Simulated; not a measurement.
# Relaxation around Au on the Zn site in ZnS

Au on the Zn site in ZnS, a crystal with space group F4̄3m: charge state +1, in a supercell of 54 atoms. The atoms were relaxed with r²SCAN.

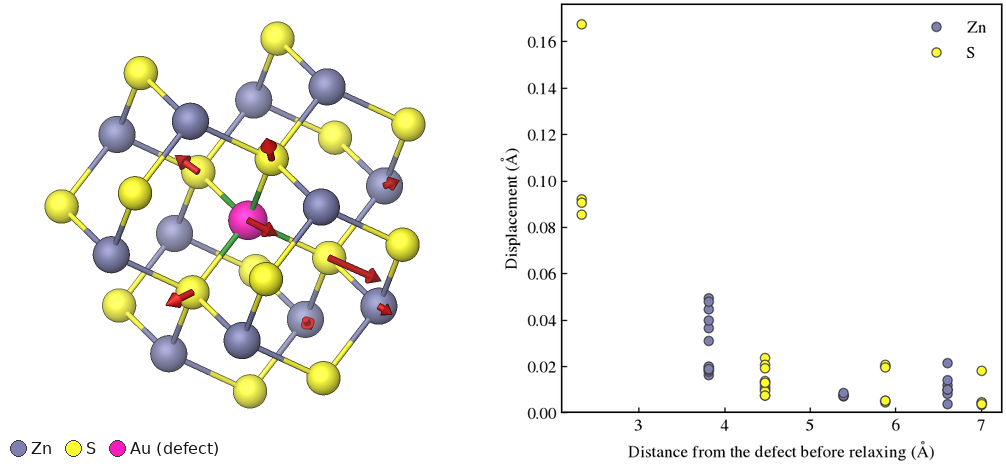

Left: the surroundings of the defect before relaxing, with arrows 9 times as long as the displacements. Right: how far each other atom moves.

The nearest neighbours of the Au atom are four S. Their distance from it grows from 2.33 to 2.44 Å on average. The largest displacement of another atom is 0.17 Å; beyond 5.7 Å, half the shortest distance between a defect and its periodic image, no atom moves by more than 0.03 Å.

Run time: 6.3 min on 4 threads of Arm Neoverse V1, shared host (relaxation of atoms, r2SCAN, Zn26AuS27, 54 atoms, charge +1, k-mesh 1×1×1, cutoff 500 eV).
